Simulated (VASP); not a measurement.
# Bands of PbBiIO₂ along high-symmetry lines, by element

PbBiIO₂, tetragonal, space group I4mm (No. 107), with a = 4.073 Å and c = 13.883 Å. Computed with TB-mBJ in VASP (5 × 5 × 5 k-points). The size of the dots shows how much of each state lies on each element, as shares of the weight projected on atoms.

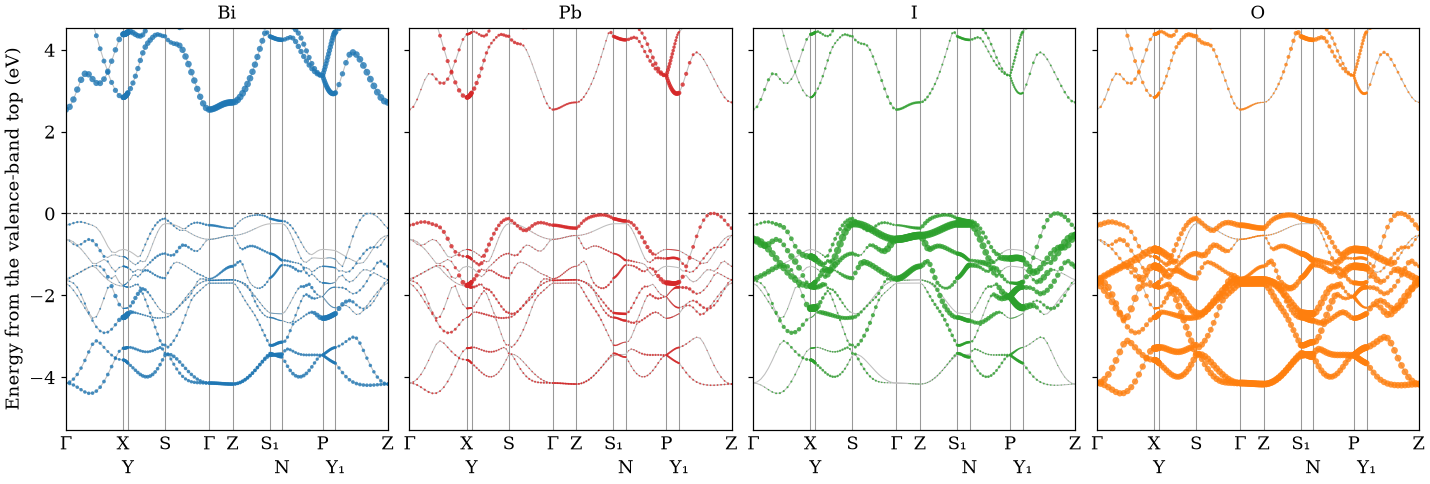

At the valence-band top, between Z and Y₁ (about 33 % of the way from Z), 43 % of the weight lies on O, 33 % on I, 19 % on Pb and 5 % on Bi. At the conduction-band bottom, at Γ, 69 % of the weight lies on Bi, 12 % on I, 10 % on O and 9 % on Pb. Along this path the valence-band top lies between Z and Y₁ (about 33 % of the way from Z) and the conduction-band bottom at Γ. That makes an indirect gap of 2.54 eV. Vertical transitions start at 2.83 eV, at Γ. No spin–orbit coupling is included, which for Bi and Pb changes the bands noticeably. The run says nothing on whether this crystal structure is the stable one.

The run (VASP, SCF and bands, TB-mBJ, BiPbIO2, 5 atoms, k-mesh 5×5×5, cutoff 520 eV) took 22 min on 8 MPI ranks of AMD EPYC 7R43 (Zen 3), shared host.
